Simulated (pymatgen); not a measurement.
# Ti₅Si₃: X-ray and neutron lines compared

Ti₅Si₃, hexagonal, space group P6₃/mcm (No. 193), a = 7.465 Å and c = 5.162 Å. Both patterns were computed from this one structure by kinematic theory, for Cu Kα radiation (1.5418 Å) and neutrons of 2.41 Å (nuclear scattering alone). The axis Q = 4π sin θ/λ doesn’t depend on the wavelength, so lines of the same planes stand at the same place.

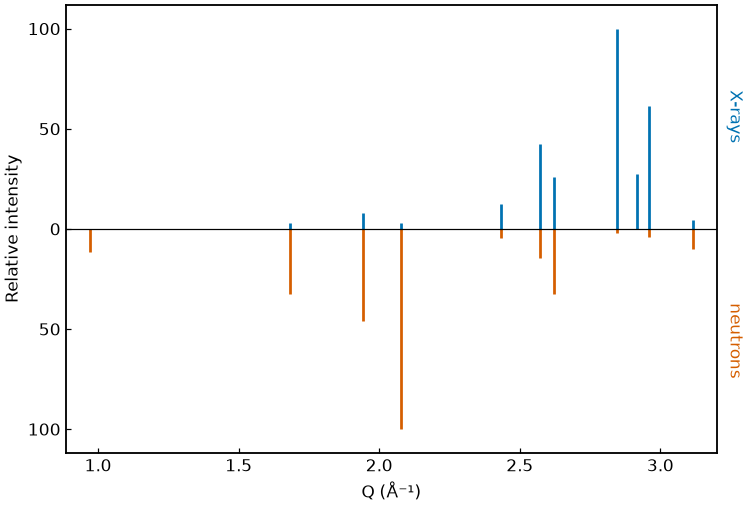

In the range that both cover, (211) (d = 2.209 Å) is the strongest line with X-rays and (111) (d = 3.025 Å) with neutrons. (111) goes from 3 % with X-rays to 100 % with neutrons. (211) goes from 100 % with X-rays to 2 % with neutrons. X-rays scatter from electrons, so Ti with 22 of them outweighs Si with 14, and the atoms' scattering falls off towards high Q. Neutrons scatter from nuclei, without such a fall-off, and with scattering lengths that have nothing to do with the number of electrons: −3.4 fm for Ti and 4.1 fm for Si. The negative sign of Ti means a phase opposite to that of the other nuclei. Both patterns are scaled to their strongest line in the range shown, and some weak lines are left out.

Measured cost of the runs behind these results (pymatgen, Ti5Si3), all on 1 thread of Arm Neoverse V2, shared host:

| run | wall time |
| --- | --- |
| X-ray powder pattern | 1.2 s |
| neutron powder pattern | 1.2 s |
